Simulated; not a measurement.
**NbH2: a listed cell, distorted in several ways**

Aim: see how energy, forces, stress and gap of NbH2 answer to moves of single atoms, random distortions, further strains and shifts, distortions that keep the symmetry, other functionals. Nothing is relaxed unless a step says so.

Program: an electronic-structure code. Level of theory: DFT PBE, scalar-relativistic, plane waves, PAW. These are calculated values, not measurements.

1 further run of the same task is left out (set aside as unsound or not needed).

**1. The system as given**

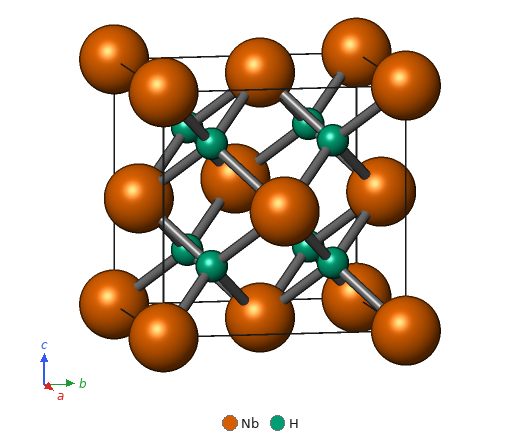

The starting structure, seen slightly off an axis (niobium orange, hydrogen teal). Atoms on the faces are drawn again on the opposite ones. The cell drawn here is the conventional one.

Coordinates:

```
Nb H
1.0
     0.00000    2.28150    2.28150
     2.28150    0.00000    2.28150
     2.28150    2.28150    0.00000
Nb H
1 2
Cartesian
  0.0000 0.0000 0.0000
  1.1407 1.1408 1.1407
  3.4222 3.4223 3.4223
```

The structure comes from the Crystallography Open Database.

**2. A random distortion, cell strained**

Against the listed cell: strain xx, yy, zz, yz, xz, xy = -3.3, -0.8, +0.3, -0.6, -0.9, -1.4 %; atoms moved by 0.03 Å root mean square, at most 0.03 Å.

File input.yaml:

```yaml
crystal:
  lattice:
    - [-0.052679835, 2.248395435, 2.274678315]
    - [2.187479385, -0.047067345, 2.269065825]
    - [2.17399572, 2.22929928, -0.03358368]
  atoms:
    - { symbol: Nb, position: [-0.0051084813, -0.0045781284, 0.010806487] }
    - { symbol: H, position: [0.2573153627, 0.2449112426, 0.2406596537] }
    - { symbol: H, position: [0.7477953101, 0.7596690774, 0.7485316678] }
basis:
  ecutwfc: 420
kpoints:
  mp_grid: { grid: [14, 14, 14] }
hamiltonian:
  xc: pbe
scf:
  occupations: { method: gaussian, width: 0.1 }
output:
  forces: true
  stress: true
  eigenvalues: true
```

Started as:

```
$ dft run input.yaml --threads 1 --pin off --max-ram 1331MiB --backend cpu --events-out ev --progress --plain --runs-dir out
```

What it wrote:

```text
Warning: RAYON_NUM_THREADS=1 ignored (pool sized by the plan → 1); use --threads N
Engine: dft, x86_64-unknown-linux-gnu
Pseudopotentials: kind: paw
Pseudopotential: Nb, paw, valence charge 13, recommended cutoff 420 eV (normal), Nb.paw
Pseudopotential: H, paw, valence charge 1, recommended cutoff 420 eV (normal), H.paw
Functional definition: PBE
  parameter kappa = 0.804
  parameter beta = 0.06672455060314922
  exchange = pbe_x(kappa = kappa, mu = beta*pi^2/3)
  correlation = pbe_c(beta = beta)
Crystal: 3 atoms, lattice volume = 22.848 Å³
Basis set: ecut = 420 eV, 441 PW (Γ), exchange–correlation on 48×48×48 points (8 copies of the dense FFT grid, shifted against one another)
Bands: 12, of which v1, the nominal top of the filled ones, is band 8 counted from 1 (7 counted from 0)
Symmetry: 1 space group operations
Space group: P1 (ITA 1), of the structure as read, at distance tolerance 2.8e-5 Å
k-points: 1376 of 2744 (time reversal used)
Non-local potential: Nb, projectors of the file, l = 0: 3, l = 1: 2, l = 2: 2, l = 3: 1
Non-local potential: H, projectors of the file, l = 0: 2, l = 1: 1
PAW form: soft (Blöchl's): semilocal exchange-correlation on the pseudo side does not see the compensation charge
PAW one-centre angular grid: Nb, 590 points (default); XC on 64 Gauss nodes
PAW one-centre angular grid: H, 110 points (default); XC on 64 Gauss nodes
Initial density: superposition of atomic densities (neutral atoms: chi_scale 0, normalization atom), corrected by the library's trained network
Initial wavefunctions: pseudopotential atomic-orbital guess
Functional: x = pbe(κ = 0.804, μ = 0.2195149727645171), c = pbe(β = 0.06672455060314922)
SCF iter   1: F=—  HF=-4584.707141 eV  |F-HF|=—  |Δ(HF+E_count)|=         —  Δρ=2.30e-3  dr2=7.26e-4  ethr=1.77e-3  ⟨swp⟩=5.0  Hψ=90226  notcnv=0
preconditioner: auto → none  [metal: Δε(μ)=0.002 eV  Ē_g=9.046 eV  σ=0.100 eV  W_gap=0.01  n_scr=8 (ndim 8)  ℏωp=20.6 eV  f_vac=0.000  D(μ)=0.96/eV (n_scr^D=10)  sad-step TF]
SCF iter   2: F=—  HF=-4584.707681 eV  |F-HF|=—  |Δ(HF+E_count)|=   5.40e-4  Δρ=1.21e-3  dr2=1.97e-4  ethr=4.84e-6  ⟨swp⟩=1.9  Hψ=31181  notcnv=0
SCF iter   3: F=—  HF=-4584.707913 eV  |F-HF|=—  |Δ(HF+E_count)|=   2.33e-4  Δρ=1.74e-4  dr2=3.17e-6  ethr=1.31e-6  ⟨swp⟩=2.1  Hψ=21073  notcnv=0
SCF iter   4: F=—  HF=-4584.707913 eV  |F-HF|=—  |Δ(HF+E_count)|=   8.01e-7  Δρ=2.84e-5  dr2=1.61e-7  ethr=2.11e-8  ⟨swp⟩=2.8  Hψ=27593  notcnv=0
iter 5 did not close the SCF: its close was put off for the readings that it lacked (scf_convergence_deferred on its scf_iter line)
SCF iter   5: F=-4584.707913 eV  HF=-4584.707913 eV  |F-HF|=5.08e-9  |Δ(HF+E_count)|=   1.70e-8  Δρ=9.73e-6  dr2=1.28e-8  ethr=1.07e-9  ⟨swp⟩=2.0  Hψ=24628  notcnv=0
SCF iter   6: F=-4584.707913 eV  HF=-4584.707913 eV  |F-HF|=5.93e-10  |Δ(HF+E_count)|=   9.45e-9  Δρ=2.17e-6  dr2=5.64e-10  ethr=8.55e-11  ⟨swp⟩=2.7  Hψ=56174  notcnv=0
SCF 1 converged in 6 iterations: F = -4584.707913 eV  dr2 = 5.64e-10
SCF converged after 6 iterations
Free energy (F): -4584.707913 eV
Harris-Foulkes:  -4584.707913 eV  (|F-HF|=5.93e-10)
Internal energy: -4584.703148 eV  (E = F + TS)
E sigma→0 (E₀):  -4584.705530 eV
Entropy (-TS):   -0.004764 eV (-1.588 meV/atom)
Fermi energy:    15.855777 eV
--- Per-component energies (eV) ---
  E_band       = -94.510269
  E_kinetic    = 425.660209
  E_local      = -784.973205  (includes V_loc(G=0)·N_el)
  E_nonlocal   = 122.485009
  E_hartree    = 244.829389
  E_xc         = -195.305784
  E_vxc        = -238.715522  (∫ρ·V_xc dr)
  E_paw        = -3074.443553  (= ΣΔE_a)
  E_vpaw       = -108.623273  (= ΣTr[D̂ρ^β])
  E_aug_tail   = -0.002505  (compensation charges beyond the density's cutoff)
  E_ewald      = -1322.952709
  E_smearing   = -0.004764  (= −TS)
  E_closure    = -0.000000  (closes the sum)
  Σ components = -4584.707913   (vs F -4584.707913, Δ=0.00e0)
--- Forces (eV/Å), atoms counted from 1 ---
  atom   1  Nb    -0.18490690    -0.15523191     0.27625125
  atom   2  H      0.31242309     0.17573158     0.08297557
  atom   3  H     -0.12751842    -0.02050162    -0.35922240
  max |Σ_I F_I| component: 4.42e-6 eV/Å
--- Stress (GPa, compression-positive) ---
       10.302555       5.203085       2.682617
        5.203085       7.175994       3.658457
        2.682617       3.658457       5.401053
  P = ⅓ Tr σ = 7.6265 GPa (76.265 kbar)
--- Band table (eV; the first three rows and the last of 1376) ---
  k-point 0: bands = ["-39.5209", "-15.2915", "-15.2815", "-15.2338", "4.9407", "14.0293", "14.3100", "14.6449", "14.9164", "16.9681", "17.3774", "28.2340"]
  k-point 1: bands = ["-39.5159", "-15.3148", "-15.2921", "-15.2509", "5.0851", "13.0300", "14.3782", "14.6276", "16.1730", "16.9304", "17.3024", "27.0069"]
  k-point 2: bands = ["-39.5018", "-15.4207", "-15.3051", "-15.2730", "5.4915", "11.8729", "14.5516", "14.8181", "16.8018", "17.1378", "17.8788", "25.6483"]
  k-point 1375: bands = ["-39.4060", "-16.0813", "-15.4143", "-15.3793", "7.2463", "10.9741", "14.4123", "14.6515", "18.5374", "18.8492", "20.9049", "22.6143"]
```

It took 66 s on 1 thread of an x86-64 CPU, shared host; peak memory 0.76 GiB.

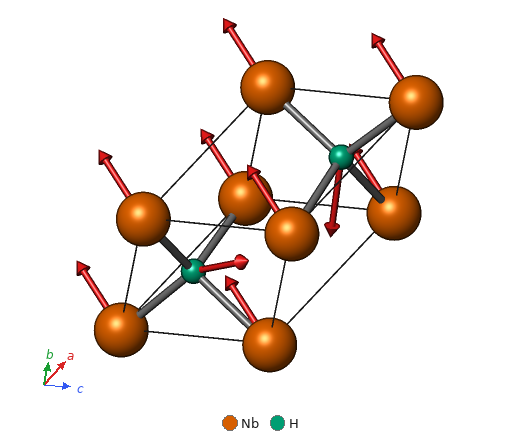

The distorted cell with the forces as red arrows; the longest stands for 0.38 eV/Å.

**3. Another functional, on a distorted cell: LDA**

Against the listed cell: strain xx, yy, zz, yz, xz, xy = +3.5, +3.5, +3.5, +0.0, +0.0, +0.0 %.

File input.yaml:

```yaml
crystal:
  lattice:
    - [0.0, 2.361740355, 2.361740355]
    - [2.361740355, 0.0, 2.361740355]
    - [2.361740355, 2.361740355, 0.0]
  atoms:
    - { symbol: Nb, position: [0.0, 0.0, 0.0] }
    - { symbol: H, position: [0.25, 0.25, 0.25] }
    - { symbol: H, position: [0.75, 0.75, 0.75] }
basis:
  ecutwfc: 420
kpoints:
  mp_grid: { grid: [16, 16, 16] }
hamiltonian:
  xc: lda
scf:
  occupations: { method: gaussian, width: 0.1 }
output:
  forces: true
  stress: true
  eigenvalues: true
```

Started as:

```
$ dft run input.yaml --threads 1 --pin off --max-ram 1331MiB --backend cpu --events-out ev --progress --plain --runs-dir out
```

What it wrote:

```text
Warning: RAYON_NUM_THREADS=1 ignored (pool sized by the plan → 1); use --threads N
[... 4 set-up lines as earlier in the session ...]
Functional definition: SPW92
  exchange = slater_x
  correlation = pw_c
Crystal: 3 atoms, lattice volume = 26.347 Å³
Basis set: ecut = 420 eV, 531 PW (Γ)
Bands: 12, of which v1, the nominal top of the filled ones, is band 8 counted from 1 (7 counted from 0)
Symmetry: 48 space group operations
Space group: Fm-3m (ITA 225), of the structure as read, at distance tolerance 3.0e-5 Å
k-points: 145 of 4096
[... 3 set-up lines as earlier in the session ...]
PAW frozen core: Nb, regenerated for the run's functional, and the local potential with it (the file was generated under x = pbe(κ = 0.804, μ = 0.2195149727645171), c = pbe(β = 0.06672455060314922))
[... 4 set-up lines as earlier in the session ...]
Functional: x = slater, c = lda
SCF iter   1: F=—  HF=-4474.598118 eV  |F-HF|=—  |Δ(HF+E_count)|=         —  Δρ=1.05e-2  dr2=1.82e-2  ethr=1.77e-3  ⟨swp⟩=5.0  Hψ=9578  notcnv=0
preconditioner: auto → none  [metal: Δε(μ)=0.013 eV  Ē_g=7.921 eV  σ=0.100 eV  W_gap=0.07  n_scr=8 (ndim 8)  ℏωp=19.1 eV  f_vac=0.000  D(μ)=1.07/eV (n_scr^D=14)  sad-step TF]
SCF iter   2: F=—  HF=-4474.593404 eV  |F-HF|=—  |Δ(HF+E_count)|=   4.71e-3  Δρ=5.50e-3  dr2=4.97e-3  ethr=1.22e-4  ⟨swp⟩=1.0  Hψ=2900  notcnv=0
SCF iter   3: F=—  HF=-4474.591709 eV  |F-HF|=—  |Δ(HF+E_count)|=   1.70e-3  Δρ=4.88e-4  dr2=7.96e-5  ethr=3.31e-5  ⟨swp⟩=2.0  Hψ=1921  notcnv=0
SCF iter   4: F=—  HF=-4474.591685 eV  |F-HF|=—  |Δ(HF+E_count)|=   2.42e-5  Δρ=1.81e-4  dr2=4.05e-6  ethr=5.31e-7  ⟨swp⟩=2.2  Hψ=2621  notcnv=0
iter 5 did not close the SCF: its close was put off for the readings that it lacked (scf_convergence_deferred on its scf_iter line)
SCF iter   5: F=-4474.591685 eV  HF=-4474.591685 eV  |F-HF|=2.21e-8  |Δ(HF+E_count)|=   5.35e-7  Δρ=3.19e-5  dr2=9.44e-8  ethr=2.70e-8  ⟨swp⟩=2.1  Hψ=2558  notcnv=0
SCF iter   6: F=-4474.591685 eV  HF=-4474.591685 eV  |F-HF|=3.32e-9  |Δ(HF+E_count)|=   7.53e-9  Δρ=8.67e-6  dr2=6.85e-9  ethr=6.29e-10  ⟨swp⟩=3.3  Hψ=6326  notcnv=0
SCF 1 converged in 6 iterations: F = -4474.591685 eV  dr2 = 6.85e-9
SCF converged after 6 iterations
Free energy (F): -4474.591685 eV
Harris-Foulkes:  -4474.591685 eV  (|F-HF|=3.32e-9)
Internal energy: -4474.586342 eV  (E = F + TS)
E sigma→0 (E₀):  -4474.589014 eV
Entropy (-TS):   -0.005343 eV (-1.781 meV/atom)
Fermi energy:    13.135597 eV
--- Per-component energies (eV) ---
  E_band       = -132.087028
  E_kinetic    = 417.873434
  E_local      = -870.963242  (includes V_loc(G=0)·N_el)
  E_nonlocal   = 126.719325
  E_hartree    = 269.936709
  E_xc         = -190.922500
  E_vxc        = -234.198180  (∫ρ·V_xc dr)
  E_paw        = -2965.729920  (= ΣΔE_a)
  E_vpaw       = -111.388984  (= ΣTr[D̂ρ^β])
  E_aug_tail   = -0.002109  (compensation charges beyond the density's cutoff)
  E_ewald      = -1261.923734
  E_core_change = 0.425694  (= ΣΔE_core)
  E_smearing   = -0.005343  (= −TS)
  E_closure    = 0.000000  (closes the sum)
  Σ components = -4474.591685   (vs F -4474.591685, Δ=0.00e0)
--- Forces (eV/Å), atoms counted from 1 ---
  atom   1  Nb    -0.00000000     0.00000000    -0.00000000
  atom   2  H     -0.00000000     0.00000000     0.00000000
  atom   3  H     -0.00000000    -0.00000000     0.00000000
  max |Σ_I F_I| component: 8.67e-19 eV/Å
--- Stress (GPa, compression-positive) ---
      -21.874729      -0.000000       0.000000
       -0.000000     -21.874729      -0.000000
        0.000000      -0.000000     -21.874729
  P = ⅓ Tr σ = -21.8747 GPa (-218.747 kbar)
--- Band table (eV; the first three rows and the last of 145) ---
  k-point 0: bands = ["-42.2435", "-18.1361", "-18.1361", "-18.1361", "3.0814", "11.9200", "11.9200", "11.9200", "12.2649", "14.1995", "14.1995", "24.9256"]
  k-point 1: bands = ["-42.2415", "-18.1548", "-18.1384", "-18.1384", "3.1770", "10.9529", "11.9685", "11.9685", "13.3460", "14.1618", "14.1618", "24.0159"]
  k-point 2: bands = ["-42.2357", "-18.2080", "-18.1452", "-18.1452", "3.4533", "9.9776", "12.0954", "12.0954", "14.0801", "14.0801", "14.6480", "22.8780"]
  k-point 144: bands = ["-42.1726", "-18.4501", "-18.4501", "-18.3011", "7.1759", "7.1759", "10.3633", "13.3941", "15.5629", "17.3674", "17.3674", "18.6698"]
```

Run time: 5.9 s. Hardware: 1 thread of an x86-64 CPU, shared host; peak memory 0.34 GiB.

**4. A single atom displaced**

Against the listed cell: atom 2 (H) moved by 0.04 Å.

File input.yaml:

```yaml
crystal:
  lattice:
    - [0.0, 2.2815, 2.2815]
    - [2.2815, 0.0, 2.2815]
    - [2.2815, 2.2815, 0.0]
  atoms:
    - { symbol: Nb, position: [0.0, 0.0, 0.0] }
    - { symbol: H, position: [0.2432390971, 0.2648564541, 0.2526539557] }
    - { symbol: H, position: [0.75, 0.75, 0.75] }
basis:
  ecutwfc: 420
kpoints:
  mp_grid: { grid: [14, 14, 14] }
hamiltonian:
  xc: pbe
scf:
  occupations: { method: gaussian, width: 0.1 }
output:
  forces: true
  stress: true
  eigenvalues: true
```

Started as:

```
$ dft run input.yaml --threads 1 --pin off --max-ram 1331MiB --backend cpu --events-out ev --progress --plain --runs-dir out
```

What it wrote:

```text
Warning: RAYON_NUM_THREADS=1 ignored (pool sized by the plan → 1); use --threads N
[... 9 set-up lines as earlier in the session ...]
Crystal: 3 atoms, lattice volume = 23.752 Å³
Basis set: ecut = 420 eV, 459 PW (Γ), exchange–correlation on 48×48×48 points (8 copies of the dense FFT grid, shifted against one another)
Bands: 12, of which v1, the nominal top of the filled ones, is band 8 counted from 1 (7 counted from 0)
[... 1 set-up line as earlier in the session ...]
Space group: P1 (ITA 1), of the structure as read, at distance tolerance 2.9e-5 Å
k-points: 1376 of 2744 (time reversal used)
[... 8 set-up lines as earlier in the session ...]
SCF iter   1: F=—  HF=-4584.759516 eV  |F-HF|=—  |Δ(HF+E_count)|=         —  Δρ=1.71e-3  dr2=4.74e-4  ethr=1.77e-3  ⟨swp⟩=5.0  Hψ=89634  notcnv=0
preconditioner: auto → none  [metal: Δε(μ)=0.005 eV  Ē_g=8.754 eV  σ=0.100 eV  W_gap=0.03  n_scr=8 (ndim 8)  ℏωp=20.2 eV  f_vac=0.000  D(μ)=0.90/eV (n_scr^D=8)  sad-step TF]
SCF iter   2: F=—  HF=-4584.760146 eV  |F-HF|=—  |Δ(HF+E_count)|=   6.30e-4  Δρ=8.81e-4  dr2=1.45e-4  ethr=3.16e-6  ⟨swp⟩=2.5  Hψ=34559  notcnv=0
SCF iter   3: F=—  HF=-4584.760385 eV  |F-HF|=—  |Δ(HF+E_count)|=   2.38e-4  Δρ=1.42e-4  dr2=2.54e-6  ethr=9.65e-7  ⟨swp⟩=2.0  Hψ=19034  notcnv=0
SCF iter   4: F=—  HF=-4584.760382 eV  |F-HF|=—  |Δ(HF+E_count)|=   2.20e-6  Δρ=3.32e-5  dr2=8.51e-8  ethr=1.69e-8  ⟨swp⟩=2.2  Hψ=20862  notcnv=0
iter 5 did not close the SCF: its close was put off for the readings that it lacked (scf_convergence_deferred on its scf_iter line)
SCF iter   5: F=-4584.760383 eV  HF=-4584.760383 eV  |F-HF|=2.25e-8  |Δ(HF+E_count)|=   2.23e-7  Δρ=1.19e-5  dr2=2.89e-8  ethr=5.68e-10  ⟨swp⟩=2.0  Hψ=26558  notcnv=0
SCF iter   6: F=-4584.760383 eV  HF=-4584.760383 eV  |F-HF|=9.09e-12  |Δ(HF+E_count)|=   1.11e-8  Δρ=2.00e-6  dr2=4.90e-10  ethr=1.93e-10  ⟨swp⟩=2.7  Hψ=60567  notcnv=0
SCF 1 converged in 6 iterations: F = -4584.760383 eV  dr2 = 4.90e-10
SCF converged after 6 iterations
Free energy (F): -4584.760383 eV
Harris-Foulkes:  -4584.760383 eV  (|F-HF|=9.09e-12)
Internal energy: -4584.755897 eV  (E = F + TS)
E sigma→0 (E₀):  -4584.758140 eV
Entropy (-TS):   -0.004486 eV (-1.495 meV/atom)
Fermi energy:    15.158555 eV
--- Per-component energies (eV) ---
  E_band       = -104.464670
  E_kinetic    = 423.406056
  E_local      = -806.707640  (includes V_loc(G=0)·N_el)
  E_nonlocal   = 122.384011
  E_hartree    = 251.277425
  E_xc         = -194.523996
  E_vxc        = -237.668813  (∫ρ·V_xc dr)
  E_paw        = -3074.320600  (= ΣΔE_a)
  E_vpaw       = -108.430809  (= ΣTr[D̂ρ^β])
  E_aug_tail   = -0.002469  (compensation charges beyond the density's cutoff)
  E_ewald      = -1306.268682
  E_smearing   = -0.004486  (= −TS)
  E_closure    = 0.000000  (closes the sum)
  Σ components = -4584.760383   (vs F -4584.760383, Δ=0.00e0)
--- Forces (eV/Å), atoms counted from 1 ---
  atom   1  Nb     0.16302668    -0.05045214     0.08093353
  atom   2  H     -0.20033192     0.06032614    -0.09864760
  atom   3  H      0.03730651    -0.00987420     0.01771459
  max |Σ_I F_I| component: 1.27e-6 eV/Å
--- Stress (GPa, compression-positive) ---
       -0.326696      -0.610150       0.357659
       -0.610150      -0.259199      -1.260921
        0.357659      -1.260921      -0.270660
  P = ⅓ Tr σ = -0.2855 GPa (-2.855 kbar)
--- Band table (eV; the first three rows and the last of 1376) ---
  k-point 0: bands = ["-40.2631", "-16.0483", "-16.0427", "-16.0396", "4.4561", "13.6548", "13.8043", "13.8205", "14.0686", "16.4031", "16.4035", "27.3238"]
  k-point 1: bands = ["-40.2590", "-16.0800", "-16.0508", "-16.0440", "4.5956", "12.4592", "13.8656", "13.8914", "15.4435", "16.3432", "16.3444", "26.1518"]
  k-point 2: bands = ["-40.2473", "-16.1782", "-16.0630", "-16.0559", "4.9906", "11.2969", "14.0461", "14.0643", "16.2267", "16.2326", "17.0882", "24.8064"]
  k-point 1375: bands = ["-40.1787", "-16.7162", "-16.1338", "-16.1275", "6.7013", "10.2200", "13.9293", "13.9506", "17.7601", "17.7795", "20.1170", "21.2661"]
```

Run time: 73 s. Hardware: 1 thread of an x86-64 CPU, shared host; peak memory 0.77 GiB.

**5. One atom moved**

What differs from the listed cell: atom 2 (H) moved by 0.04 Å.

input.yaml: that of step 4 with these lines changed.

```diff
@@ -7,3 +7,3 @@
     - { symbol: Nb, position: [0.0, 0.0, 0.0] }
-    - { symbol: H, position: [0.2432390971, 0.2648564541, 0.2526539557] }
+    - { symbol: H, position: [0.2428972167, 0.2529783037, 0.2393907517] }
     - { symbol: H, position: [0.75, 0.75, 0.75] }
```

Started as:

```
$ dft run input.yaml --threads 1 --pin off --max-ram 1331MiB --backend cpu --events-out ev --progress --plain --runs-dir out
```

What it wrote:

```text
Warning: RAYON_NUM_THREADS=1 ignored (pool sized by the plan → 1); use --threads N
[... 9 set-up lines as earlier in the session ...]
Crystal: 3 atoms, lattice volume = 23.752 Å³
Basis set: ecut = 420 eV, 459 PW (Γ), exchange–correlation on 48×48×48 points (8 copies of the dense FFT grid, shifted against one another)
Bands: 12, of which v1, the nominal top of the filled ones, is band 8 counted from 1 (7 counted from 0)
[... 2 set-up lines as earlier in the session ...]
k-points: 1376 of 2744 (time reversal used)
[... 8 set-up lines as earlier in the session ...]
SCF iter   1: F=—  HF=-4584.759524 eV  |F-HF|=—  |Δ(HF+E_count)|=         —  Δρ=1.71e-3  dr2=4.75e-4  ethr=1.77e-3  ⟨swp⟩=5.0  Hψ=89579  notcnv=0
preconditioner: auto → none  [metal: Δε(μ)=0.005 eV  Ē_g=8.754 eV  σ=0.100 eV  W_gap=0.03  n_scr=8 (ndim 8)  ℏωp=20.2 eV  f_vac=0.000  D(μ)=0.90/eV (n_scr^D=8)  sad-step TF]
SCF iter   2: F=—  HF=-4584.760153 eV  |F-HF|=—  |Δ(HF+E_count)|=   6.29e-4  Δρ=8.80e-4  dr2=1.45e-4  ethr=3.17e-6  ⟨swp⟩=2.5  Hψ=34384  notcnv=0
SCF iter   3: F=—  HF=-4584.760391 eV  |F-HF|=—  |Δ(HF+E_count)|=   2.38e-4  Δρ=1.47e-4  dr2=2.50e-6  ethr=9.64e-7  ⟨swp⟩=2.0  Hψ=19023  notcnv=0
SCF iter   4: F=—  HF=-4584.760389 eV  |F-HF|=—  |Δ(HF+E_count)|=   1.83e-6  Δρ=3.07e-5  dr2=8.05e-8  ethr=1.67e-8  ⟨swp⟩=2.3  Hψ=23023  notcnv=0
iter 5 did not close the SCF: its close was put off for the readings that it lacked (scf_convergence_deferred on its scf_iter line)
SCF iter   5: F=-4584.760389 eV  HF=-4584.760389 eV  |F-HF|=4.73e-9  |Δ(HF+E_count)|=   2.02e-7  Δρ=6.50e-6  dr2=8.75e-9  ethr=5.37e-10  ⟨swp⟩=2.6  Hψ=26061  notcnv=0
SCF iter   6: F=-4584.760389 eV  HF=-4584.760389 eV  |F-HF|=1.36e-10  |Δ(HF+E_count)|=   1.77e-9  Δρ=1.56e-6  dr2=2.57e-10  ethr=5.83e-11  ⟨swp⟩=2.6  Hψ=58502  notcnv=0
SCF 1 converged in 6 iterations: F = -4584.760389 eV  dr2 = 2.57e-10
SCF converged after 6 iterations
Free energy (F): -4584.760389 eV
Harris-Foulkes:  -4584.760389 eV  (|F-HF|=1.36e-10)
Internal energy: -4584.755904 eV  (E = F + TS)
E sigma→0 (E₀):  -4584.758146 eV
Entropy (-TS):   -0.004486 eV (-1.495 meV/atom)
Fermi energy:    15.158548 eV
--- Per-component energies (eV) ---
  E_band       = -104.464806
  E_kinetic    = 423.406132
  E_local      = -806.707837  (includes V_loc(G=0)·N_el)
  E_nonlocal   = 122.384073
  E_hartree    = 251.277567
  E_xc         = -194.524003
  E_vxc        = -237.668820  (∫ρ·V_xc dr)
  E_paw        = -3074.320637  (= ΣΔE_a)
  E_vpaw       = -108.430871  (= ΣTr[D̂ρ^β])
  E_aug_tail   = -0.002469  (compensation charges beyond the density's cutoff)
  E_ewald      = -1306.268729
  E_smearing   = -0.004486  (= −TS)
  E_closure    = -0.000000  (closes the sum)
  Σ components = -4584.760389   (vs F -4584.760389, Δ=0.00e0)
--- Forces (eV/Å), atoms counted from 1 ---
  atom   1  Nb    -0.07677186    -0.16467815    -0.05002888
  atom   2  H      0.09351085     0.20239009     0.05988220
  atom   3  H     -0.01674129    -0.03771669    -0.00985500
  max |Σ_I F_I| component: 4.75e-6 eV/Å
--- Stress (GPa, compression-positive) ---
       -0.269071       0.355887       1.274319
        0.355887      -0.328457       0.577552
        1.274319       0.577552      -0.259363
  P = ⅓ Tr σ = -0.2856 GPa (-2.856 kbar)
--- Band table (eV; the first three rows and the last of 1376) ---
  k-point 0: bands = ["-40.2631", "-16.0483", "-16.0427", "-16.0396", "4.4561", "13.6550", "13.8038", "13.8208", "14.0687", "16.4031", "16.4035", "27.3238"]
  k-point 1: bands = ["-40.2590", "-16.0759", "-16.0521", "-16.0464", "4.5933", "12.4780", "13.8645", "13.8802", "15.4308", "16.3449", "16.3452", "26.1358"]
  k-point 2: bands = ["-40.2474", "-16.1735", "-16.0642", "-16.0584", "4.9810", "11.3292", "14.0401", "14.0503", "16.2329", "16.2366", "17.0490", "24.7956"]
  k-point 1375: bands = ["-40.1779", "-16.7332", "-16.1292", "-16.1254", "6.8154", "10.0805", "13.9621", "13.9759", "17.7642", "17.7764", "20.3500", "21.2830"]
```

It took 72 s on 1 thread of an x86-64 CPU, shared host; peak memory 0.77 GiB.

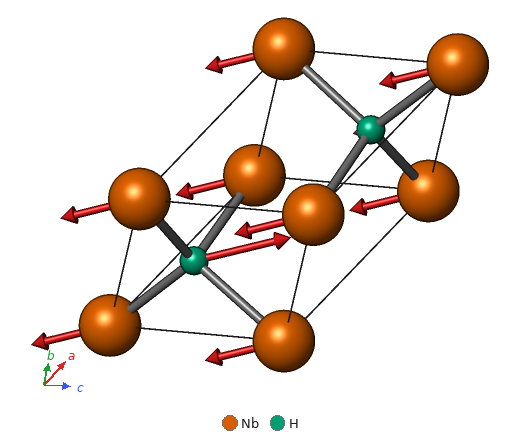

The distorted cell with the forces as red arrows; the longest stands for 0.23 eV/Å.

(Part 1 of 2 ends here.)
